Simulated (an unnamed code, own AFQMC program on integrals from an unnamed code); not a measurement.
# SbH₃+ (quartet): AFQMC on the coupled-cluster ladder, def2-SVP

How near does AFQMC come to the top of the ladder for SbH₃+ (quartet)?

Computed with the unnamed code, Gaussian basis, and an in-house AFQMC program on its integrals; all values are calculated. Level: def2-SVP, frozen cores.

To be run: PBE (unrestricted); r2SCAN (unrestricted); PBE0 (unrestricted); B3LYP (unrestricted); wB97M-V (unrestricted); B2PLYP (unrestricted); CCSD(T) on UHF; CCSDT(Q) on UHF; CCSD(T) on UHF; MP2 on UHF; Phaseless AFQMC, CISD trial on UHF; Phaseless AFQMC, single-determinant trial on UHF; Free-projection AFQMC, CISD trial on UHF; Free-projection AFQMC, CISD trial on UHF.

2 further runs of the same task are left out: 2 that didn't finish.

### 1 The system

The geometry is a PBE0/def2-TZVP stationary point (not a proven minimum) of the parent state, kept for this charge and spin. No spin-orbit coupling is included. Elements past krypton take def2 core potentials.

4 atoms, charge 1, spin multiplicity 4.

Atoms are counted from 1 here; the program's logs count them from 0.

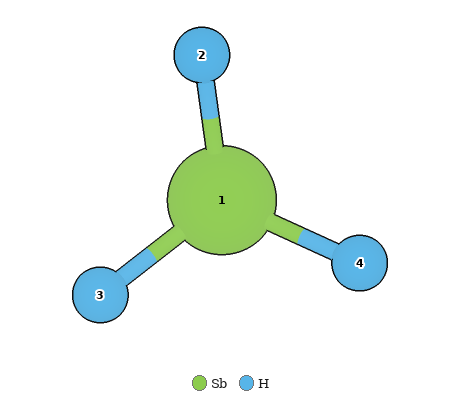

The structure; antimony green, hydrogen blue; atoms are numbered from 1 in the order of the file.

Coordinates:

```xyz
4

Sb    0.00004   -0.00002   -0.01296
H     1.58728    0.01349    0.52645
H    -0.80695    1.37011    0.51811
H    -0.78470   -1.38168    0.52154
```

### 2 PBE (unrestricted)

in.yaml reads:

```yaml
crystal:
  periodic: [false, false, false]
  atoms:
    - {symbol: Sb, position_ang: [0.000036, -0.000016, -0.012964]}
    - {symbol: H, position_ang: [1.587283, 0.013487, 0.526454]}
    - {symbol: H, position_ang: [-0.806950, 1.370107, 0.518114]}
    - {symbol: H, position_ang: [-0.784704, -1.381681, 0.521537]}
basis:
  gaussian: {orbitals: def2-SVP}
total_charge: 1
magnetization: {spin_polarized: true, initial_magnetization: 3}
hamiltonian: {xc: {name: PBE}}
output: {orbitals: {seedname: orbitals}}
```

Run with:

```sh
$ dft run in.yaml --threads 1 --pin off --events-out ev --progress --plain --max-ram 1843MiB
```

What it wrote:

```text
Functional definition: PBE
  name "PBE"
  cite "Perdew, Burke & Ernzerhof, Phys. Rev. Lett. 77, 3865 (1996) doi:10.1103/PhysRevLett.77.3865"
  parent pbe
  parameter kappa = 0.804
  parameter beta = 0.06672455060314922
  exchange = pbe_x(kappa = kappa, mu = beta*pi^2/3)
  correlation = pbe_c(beta = beta)
490 factors; their error is unknown
mean field evaluation 1: about -6567.3089 eV, gradient 9.9e0 eV
mean field evaluation 2: about -6564.0732 eV, gradient 1.8e1 eV
mean field evaluation 4: about -6567.0181 eV, gradient 9.7e0 eV
mean field evaluation 8: about -6567.9259 eV, gradient 5.6e0 eV
mean field evaluation 16: about -6568.4079 eV, gradient 2.3e-2 eV
mean field evaluation 32: about -6566.2421 eV, gradient 9.5e0 eV
mean field evaluation 64: about -6566.9801 eV, gradient 6.3e0 eV
mean field evaluation 96: about -6567.2240 eV, gradient 5.5e-4 eV
mean field evaluation 128: about -6568.2868 eV, gradient 1.6e0 eV
mean field -6568.40792168 eV, -241.3845388949 hartree, gradient 1.2e-5 eV, S^2 3.752590; 15 other end points of the search recorded, 0 dependent functions left out
reference -6568.40795491 eV, -241.3845401161 hartree; 14, 11 occupied and 27, 30 virtual orbitals, 490 factors
Total energy: -6568.40795491 eV, -241.3845401161 hartree
```

Wall time 13 s (1 thread of Arm Neoverse N1, shared host).

From the report: ⟨S²⟩ of the determinant 3.753 (pure quartet: 3.75).

### 3 r2SCAN (unrestricted)

in.yaml, as its differences from that of step 2:

```diff
@@ -11,3 +11,2 @@
 magnetization: {spin_polarized: true, initial_magnetization: 3}
-hamiltonian: {xc: {name: PBE}}
-output: {orbitals: {seedname: orbitals}}
+hamiltonian: {xc: {name: r2SCAN}}
```

Same command.

What it wrote, cut to the lines that bear on the results:

```text
Functional definition: r2SCAN
  name "r2SCAN"
  cite "Furness, Kaplan, Ning, Perdew & Sun, J. Phys. Chem. Lett. 11, 8208 (2020) doi:10.1021/acs.jpclett.0c02405"
  cite "Furness, Kaplan, Ning, Perdew & Sun, J. Phys. Chem. Lett. 11, 9248 (2020) doi:10.1021/acs.jpclett.0c03077"
  parent r2scan
[...]
490 factors; their error is unknown
[...]
mean field -6571.15502618 eV, -241.4854931231 hartree, gradient 1.4e-5 eV, S^2 3.756108; 16 other end points of the search recorded, 0 dependent functions left out
reference -6571.15503687 eV, -241.4854935162 hartree; 14, 11 occupied and 27, 30 virtual orbitals, 490 factors
Total energy: -6571.15503687 eV, -241.4854935162 hartree
```

Wall time 29 s (1 thread of Arm Neoverse N1, shared host).

From the report: ⟨S²⟩ of the determinant 3.756 (pure quartet: 3.75).

### 4 PBE0 (unrestricted)

in.yaml, as its differences from that of step 3:

```diff
@@ -11,2 +11,3 @@
 magnetization: {spin_polarized: true, initial_magnetization: 3}
-hamiltonian: {xc: {name: r2SCAN}}
+hamiltonian: {xc: {name: PBE0}}
+output: {orbitals: {seedname: orbitals}}
```

The command is unchanged.

What it wrote, cut to the lines that bear on the results:

```text
Functional definition: PBE0
  name "PBE0"
  cite "Adamo & Barone, J. Chem. Phys. 110, 6158 (1999) doi:10.1063/1.478522"
  cite "Perdew, Burke & Ernzerhof, Phys. Rev. Lett. 77, 3865 (1996) doi:10.1103/PhysRevLett.77.3865"
  parent pbe
[...]
487 factors; integrals over basis functions are off by at most 4.8e-4 eV
[...]
mean field -6568.70541108 eV, -241.3954714287 hartree, gradient 2.5e-5 eV, S^2 3.754281; 6 other end points of the search recorded, 0 dependent functions left out
reference -6568.70543573 eV, -241.3954723346 hartree; 14, 11 occupied and 27, 30 virtual orbitals, 487 factors
Total energy: -6568.70543573 eV, -241.3954723346 hartree
```

Wall time 6.5 s (1 thread of Arm Neoverse N1, shared host).

From the report: ⟨S²⟩ of the determinant 3.754 (pure quartet: 3.75).

### 5 B3LYP (unrestricted)

in.yaml, as its differences from that of step 4:

```diff
@@ -11,3 +11,2 @@
 magnetization: {spin_polarized: true, initial_magnetization: 3}
-hamiltonian: {xc: {name: PBE0}}
-output: {orbitals: {seedname: orbitals}}
+hamiltonian: {xc: {name: B3LYP}}
```

The command is unchanged.

What it wrote, cut to the lines that bear on the results:

```text
Functional definition: B3LYP
  name "B3LYP"
  cite "Stephens, Devlin, Chabalowski & Frisch, J. Phys. Chem. 98, 11623 (1994) doi:10.1021/j100096a001"
  cite "Becke, Phys. Rev. A 38, 3098 (1988) doi:10.1103/PhysRevA.38.3098"
  cite "Lee, Yang & Parr, Phys. Rev. B 37, 785 (1988) doi:10.1103/PhysRevB.37.785"
  cite "Vosko, Wilk & Nusair, Can. J. Phys. 58, 1200 (1980) doi:10.1139/p80-159"
[...]
487 factors; integrals over basis functions are off by at most 4.8e-4 eV
[...]
mean field -6570.84289761 eV, -241.4740226099 hartree, gradient 1.1e-5 eV, S^2 3.755430; 7 other end points of the search recorded, 0 dependent functions left out
reference -6570.84309959 eV, -241.4740300324 hartree; 14, 11 occupied and 27, 30 virtual orbitals, 487 factors
Total energy: -6570.84309959 eV, -241.4740300324 hartree
```

Run time: 9 s. Hardware: 1 thread of Arm Neoverse N1, shared host.

From the report: ⟨S²⟩ of the determinant 3.755 (pure quartet: 3.75).

### 6 wB97M-V (unrestricted)

in.yaml, as its differences from that of step 5:

```diff
@@ -11,2 +11,3 @@
 magnetization: {spin_polarized: true, initial_magnetization: 3}
-hamiltonian: {xc: {name: B3LYP}}
+hamiltonian: {xc: {name: wB97M-V}}
+output: {orbitals: {seedname: orbitals}}
```

Same command.

What it wrote, cut to the lines that bear on the results:

```text
Functional definition: wB97M-V
  name "wB97M-V"
  cite "Mardirossian & Head-Gordon, J. Chem. Phys. 144, 214110 (2016) doi:10.1063/1.4952647"
  cite "Becke, J. Chem. Phys. 107, 8554 (1997) doi:10.1063/1.475007"
  cite "Vydrov & Van Voorhis, J. Chem. Phys. 133, 244103 (2010) doi:10.1063/1.3521275"
  # Of w^i u^j: cxij and so on, Table III.
[...]
  gx(w, u) = 1 - cx + cx01*u + cx10*w
  gss(w, u) = css00 + css04*u^4 + css10*w + css20*w^2 + css43*w^4*u^3
  gos(w, u) = cos00 + cos10*w + (cos20 + cos21*u)*w^2 + (cos60 + cos61*u)*w^6
[...]
      + integral(e_c_pw_mod_opposite_spin*gos(b97_w_opposite, b97_u_opposite)) + vv10(b, c)
487 factors; integrals over basis functions are off by at most 4.8e-4 eV
134 factors; integrals over basis functions are off by at most 6.3e-6 eV
[...]
mean field -6566.87263905 eV, -241.3281182988 hartree, gradient 1.4e-5 eV, S^2 3.754043; 8 other end points of the search recorded, 0 dependent functions left out
reference -6566.87267098 eV, -241.3281194725 hartree; 14, 11 occupied and 27, 30 virtual orbitals, 487 factors
Total energy: -6566.87267098 eV, -241.3281194725 hartree
```

It took 29 s on 1 thread of Arm Neoverse N1, shared host.

From the report: ⟨S²⟩ of the determinant 3.754 (pure quartet: 3.75).

### 7 B2PLYP (unrestricted)

in.yaml, as its differences from that of step 6:

```diff
@@ -11,3 +11,3 @@
 magnetization: {spin_polarized: true, initial_magnetization: 3}
-hamiltonian: {xc: {name: wB97M-V}}
-output: {orbitals: {seedname: orbitals}}
+hamiltonian: {xc: {name: B2PLYP}}
+correlation: {electrons: outside_noble_gas}
```

The command is unchanged.

What it wrote, cut to the lines that bear on the results:

```text
Functional definition: B2PLYP
  name "B2PLYP"
  cite "Grimme, J. Chem. Phys. 124, 034108 (2006) doi:10.1063/1.2148954"
  cite "Becke, Phys. Rev. A 38, 3098 (1988) doi:10.1103/PhysRevA.38.3098"
  cite "Lee, Yang & Parr, Phys. Rev. B 37, 785 (1988) doi:10.1103/PhysRevB.37.785"
[...]
487 factors; integrals over basis functions are off by at most 4.8e-4 eV
[...]
mean field -6559.77731905 eV, -241.0673700984 hartree, gradient 1.6e-6 eV, S^2 3.759210; 6 other end points of the search recorded, 0 dependent functions left out
9 core orbitals not correlated: weight in the atoms' cores, before any rotation towards them, 0.999 or more for the frozen orbitals, at most 0.001 for the correlated occupied ones
reference -6559.77744568 eV, -241.0673747519 hartree; 5, 2 occupied and 27, 30 virtual orbitals, 487 factors
second order -2.66660269 eV of doubles, -0.00000000 eV of singles
Total energy: -6560.49742841 eV, -241.0938336291 hartree
```

Run time: 6.5 s. Hardware: 1 thread of Arm Neoverse N1, shared host.

From the report: ⟨S²⟩ of the determinant 3.759 (pure quartet: 3.75).

### 8 CCSD(T) on UHF

in.yaml, as its differences from that of step 7:

```diff
@@ -11,3 +11,2 @@
 magnetization: {spin_polarized: true, initial_magnetization: 3}
-hamiltonian: {xc: {name: B2PLYP}}
-correlation: {electrons: outside_noble_gas}
+correlation: {method: ccsd_t, electrons: outside_noble_gas, hamiltonian_folder: ham}
```

Same command.

What it wrote, cut to the lines that bear on the results:

```text
Functional definition: HF
  name "HF"
  cite "Fock, Z. Phys. 61, 126 (1930) doi:10.1007/BF01340294"
  parent pbe
[...]
487 factors; integrals over basis functions are off by at most 4.8e-4 eV
[...]
mean field -6541.25513544 eV, -240.3866924055 hartree, gradient 1.3e-6 eV, S^2 3.759663; 15 other end points of the search recorded, 0 dependent functions left out
determinant -6541.25513544 eV, -240.3866924055 hartree, with singles and doubles -6543.91116374 eV, -240.4842996453 hartree
determinant -6541.06357508 eV, -240.3796526919 hartree, with singles and doubles -6543.88174243 eV, -240.4832184319 hartree
determinant -6540.66522382 eV, -240.3650135532 hartree, with singles and doubles -6543.40760336 eV, -240.4657941426 hartree
determinant -6540.02542200 eV, -240.3415012700 hartree, with singles and doubles -6543.02683955 eV, -240.4518013307 hartree
[...]
determinant -6539.58284461 eV, -240.3252368509 hartree, with singles and doubles -6542.45843040 eV, -240.4309126794 hartree
determinant -6541.25513544 eV, -240.3866924055 hartree, with singles and doubles -6543.93330333 eV, -240.4851132599 hartree
determinant -6541.06357508 eV, -240.3796526919 hartree, with singles and doubles -6543.88524532 eV, -240.4833471608 hartree
determinant -6540.66522382 eV, -240.3650135532 hartree, with singles and doubles -6543.41709650 eV, -240.4661430091 hartree
9 core orbitals not correlated: weight in the atoms' cores, before any rotation towards them, 0.998 or more for the frozen orbitals, at most 0.001 for the correlated occupied ones
reference -6541.25513544 eV, -240.3866924055 hartree; 5, 2 occupied and 27, 30 virtual orbitals, 487 factors
second order -2.01990232 eV of doubles, -0.00000000 eV of singles
cycle   1  -2.67816836 eV  change   -4.8e-7 eV  update   1.9e-6
perturbative correction -0.08639269 eV, -0.0031748729 hartree
Total energy: -6544.01969650 eV, -240.4882881505 hartree
```

Run time: 6.5 s. Hardware: 1 thread of Arm Neoverse N1, shared host.

From the report: ⟨S²⟩ of the determinant 3.760 (pure quartet: 3.75); correlation -2.7646 eV; T1 0.030; largest double amplitude 0.10.

This run also writes the integrals to the folder ham.

### 9 CCSDT(Q) on UHF

in.yaml, as its differences from that of step 8:

```diff
@@ -11,2 +11,2 @@
 magnetization: {spin_polarized: true, initial_magnetization: 3}
-correlation: {method: ccsd_t, electrons: outside_noble_gas, hamiltonian_folder: ham}
+correlation: {method: ccsdt_q, electrons: outside_noble_gas}
```

The command is unchanged.

What it wrote, cut to the lines that bear on the results:

```text
Functional definition: HF
  name "HF"
  cite "Fock, Z. Phys. 61, 126 (1930) doi:10.1007/BF01340294"
  parent pbe
[...]
873 factors; integrals over basis functions are off by at most 1.6e-7 eV
[...]
mean field -6541.25521887 eV, -240.3866954713 hartree, gradient 1.3e-6 eV, S^2 3.759663; 15 other end points of the search recorded, 0 dependent functions left out
determinant -6541.25521887 eV, -240.3866954713 hartree, with singles and doubles -6543.91124805 eV, -240.4843027435 hartree
determinant -6541.06366104 eV, -240.3796558511 hartree, with singles and doubles -6543.88182603 eV, -240.4832215041 hartree
determinant -6540.66530763 eV, -240.3650166334 hartree, with singles and doubles -6543.40768193 eV, -240.4657970298 hartree
determinant -6540.02550795 eV, -240.3415044285 hartree, with singles and doubles -6543.02692370 eV, -240.4518044229 hartree
[...]
determinant -6541.25521887 eV, -240.3866954713 hartree, with singles and doubles -6543.93338492 eV, -240.4851162584 hartree
determinant -6541.06366104 eV, -240.3796558511 hartree, with singles and doubles -6543.88532924 eV, -240.4833502448 hartree
determinant -6540.66530763 eV, -240.3650166334 hartree, with singles and doubles -6543.41717506 eV, -240.4661458959 hartree
9 core orbitals not correlated: weight in the atoms' cores, before any rotation towards them, 0.998 or more for the frozen orbitals, at most 0.001 for the correlated occupied ones
reference -6541.25521887 eV, -240.3866954713 hartree; 5, 2 occupied and 27, 30 virtual orbitals, 873 factors
second order -2.01990475 eV of doubles, -0.00000000 eV of singles
cycle   1  -2.43381544 eV  change   -4.1e-1 eV  update   6.4e-2
[...]
cycle  25  -2.83578452 eV  change    1.3e-7 eV  update   2.6e-7
perturbative correction -0.00986200 eV, -0.0003624218 hartree
Total energy: -6544.10086539 eV, -240.4912710522 hartree
```

It took 21 s on 1 thread of Arm Neoverse N1, shared host.

From the report: ⟨S²⟩ of the determinant 3.760 (pure quartet: 3.75); correlation -2.8456 eV; T1 0.064; largest double amplitude 0.35.

### 10 CCSD(T) on UHF

in.yaml, as its differences from that of step 9:

```diff
@@ -8,5 +8,5 @@
 basis:
-  gaussian: {orbitals: def2-SVP}
+  gaussian: {orbitals: def2-TZVPP}
 total_charge: 1
 magnetization: {spin_polarized: true, initial_magnetization: 3}
-correlation: {method: ccsdt_q, electrons: outside_noble_gas}
+correlation: {method: ccsd_t, electrons: outside_noble_gas}
```

The command is unchanged.

What it wrote, cut to the lines that bear on the results:

```text
Functional definition: HF
  name "HF"
  cite "Fock, Z. Phys. 61, 126 (1930) doi:10.1007/BF01340294"
  parent pbe
[...]
680 factors; integrals over basis functions are off by at most 8.4e-4 eV
[...]
mean field -6541.66127341 eV, -240.4016177007 hartree, gradient 4.4e-6 eV, S^2 3.763579; 17 other end points of the search recorded, 0 dependent functions left out
determinant -6541.66127341 eV, -240.4016177007 hartree, with singles and doubles -6544.98249203 eV, -240.5236702335 hartree
determinant -6541.50668026 eV, -240.3959365071 hartree, with singles and doubles -6544.95193798 eV, -240.5225473931 hartree
determinant -6541.08943624 eV, -240.3806030721 hartree, with singles and doubles -6544.45025082 eV, -240.5041107299 hartree
determinant -6540.49815254 eV, -240.3588737969 hartree, with singles and doubles -6544.10004860 eV, -240.4912410358 hartree
[...]
determinant -6540.06176004 eV, -240.3428366685 hartree, with singles and doubles -6543.65669107 eV, -240.4749479469 hartree
determinant -6541.66127341 eV, -240.4016177007 hartree, with singles and doubles -6544.93638398 eV, -240.5219757941 hartree
determinant -6541.50668026 eV, -240.3959365071 hartree, with singles and doubles -6544.89543073 eV, -240.5204707900 hartree
determinant -6541.08943624 eV, -240.3806030721 hartree, with singles and doubles -6544.40220377 eV, -240.5023450332 hartree
9 core orbitals not correlated: weight in the atoms' cores, before any rotation towards them, 0.998 or more for the frozen orbitals, at most 0.001 for the correlated occupied ones
reference -6541.66127341 eV, -240.4016177007 hartree; 5, 2 occupied and 78, 81 virtual orbitals, 680 factors
second order -2.60160181 eV of doubles, -0.00000000 eV of singles
cycle   1  -3.27511249 eV  change   -1.9e-6 eV  update   3.6e-6
perturbative correction -0.12763457 eV, -0.0046904838 hartree
Total energy: -6545.06402047 eV, -240.5266663484 hartree
```

Run time: 52 s. Hardware: 1 thread of Arm Neoverse N1, shared host; peak memory 0.44 GiB.

From the report: ⟨S²⟩ of the determinant 3.764 (pure quartet: 3.75); correlation -3.4027 eV; T1 0.028; largest double amplitude 0.09.

### 11 MP2 on UHF

in.yaml, as its differences from that of step 10:

```diff
@@ -8,5 +8,5 @@
 basis:
-  gaussian: {orbitals: def2-TZVPP}
+  gaussian: {orbitals: "def2-QZVPP.json"}
 total_charge: 1
 magnetization: {spin_polarized: true, initial_magnetization: 3}
-correlation: {method: ccsd_t, electrons: outside_noble_gas}
+correlation: {method: mp2, electrons: outside_noble_gas}
```

Same command.

What it wrote, cut to the lines that bear on the results:

```text
Functional definition: HF
  name "HF"
  cite "Fock, Z. Phys. 61, 126 (1930) doi:10.1007/BF01340294"
  parent pbe
[...]
1015 factors; integrals over basis functions are off by at most 1.1e-3 eV
[...]
mean field -6541.73970546 eV, -240.4045000252 hartree, gradient 2.1e-6 eV, S^2 3.764714; 15 other end points of the search recorded, 0 dependent functions left out
9 core orbitals not correlated: weight in the atoms' cores, before any rotation towards them, 0.998 or more for the frozen orbitals, at most 0.001 for the correlated occupied ones
reference -6541.73970546 eV, -240.4045000252 hartree; 5, 2 occupied and 158, 161 virtual orbitals, 1015 factors
second order -2.81278422 eV of doubles, -0.00000000 eV of singles
Total energy: -6544.55248968 eV, -240.5078679386 hartree
```

It took 64 s on 1 thread of Arm Neoverse N1, shared host; peak memory 0.32 GiB.

From the report: ⟨S²⟩ of the determinant 3.765 (pure quartet: 3.75).

### 12 Phaseless AFQMC, CISD trial on UHF

It reads the integrals that the CCSD(T) run on this determinant wrote.

Run with:

```sh
$ afqmc ham --method phaseless --trial cisd --walkers 60 --populations 1 --least-time 40 --time-step 0.005 --steps-per-block 50 --equilibration-blocks 28 --max-blocks 300 --target-error 0.00032 --factor-cut 1e-05 --start spin_pure --seed 36 --release-times 0.24,0.51,0.99,1.62,2.4 --release-step 0.03 --release-every 4 --taylor-order 6
```

What it wrote:

```text
orbitals 32  electrons 5 2  factors 263 of 487
reference energy -240.38669241 Eh
CCSD correlation -0.09842097 Eh in 16 cycles, weight of the determinant in the CISD state 0.9054
energy of the start -240.485026 Eh
 block  time / (1/Eh)  mean weight  energy / Eh
     1     0.250  1.0002  -240.484721
     2     0.500  1.0007  -240.484967
     3     0.750  1.0001  -240.485645
     4     1.000  1.0002  -240.486586
     5     1.250  0.9990  -240.486485
     6     1.500  0.9994  -240.486567
     7     1.750  0.9990  -240.486620
     8     2.000  0.9993  -240.486907
     9     2.250  1.0003  -240.488091
    10     2.500  1.0015  -240.487244
    11     2.750  0.9999  -240.489016
    16     4.000  1.0018  -240.488316
    21     5.250  0.9998  -240.487928
    26     6.500  0.9998  -240.489120
    31     7.750  1.0006  -240.489025
    36     9.000  0.9994  -240.492662
    41    10.250  1.0005  -240.488686
    46    11.500  1.0013  -240.489047
    51    12.750  1.0010  -240.493837
    56    14.000  1.0002  -240.490486
    61    15.250  0.9978  -240.493175
    66    16.500  1.0008  -240.491989
    71    17.750  1.0008  -240.486300
    76    19.000  0.9992  -240.487421
    81    20.250  1.0002  -240.485057
    86    21.500  0.9993  -240.486918
    91    22.750  1.0008  -240.489977
    96    24.000  1.0002  -240.489411
   101    25.250  1.0010  -240.490458
   106    26.500  0.9854  -240.489346
   111    27.750  1.0012  -240.489756
   116    29.000  1.0007  -240.488694
   121    30.250  1.0018  -240.488500
   126    31.500  1.0003  -240.485855
   131    32.750  0.9986  -240.485689
   136    34.000  1.0006  -240.488740
   141    35.250  1.0014  -240.489447
   146    36.500  1.0001  -240.489011
   151    37.750  1.0019  -240.488750
   156    39.000  1.0014  -240.489047
   161    40.250  1.0013  -240.488655
   166    41.500  1.0021  -240.490190
   171    42.750  0.9977  -240.491000
   176    44.000  1.0001  -240.486891
   181    45.250  1.0008  -240.489263
   186    46.500  1.0001  -240.488965
   191    47.750  1.0022  -240.492935
   196    49.000  0.9987  -240.488602
   201    50.250  0.9987  -240.492587
   206    51.500  1.0001  -240.489774
blocks merged  error / Eh  count
     1  0.000152  180
     2  0.000196  90
     4  0.000257  45
     8  0.000308  22
    16  0.000303  11
released: time / (1/Eh)  energy / Eh  error  mean overlap
  0.24  -240.489462  0.000334  0.9953
  0.51  -240.489557  0.000364  0.9892
  0.99  -240.489298  0.000350  0.9923
  1.62  -240.489426  0.000309  0.9991
  2.40  -240.489196  0.000326  0.9908
energy -240.489326 +/- 0.000308 Eh
```

Energy -6544.0479 ± 0.0084 eV. Caveats: constraint bias not in the error.

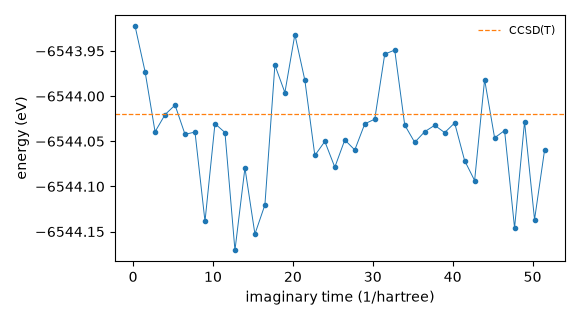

Block energies along the walk.

[end of part 1 of 2]
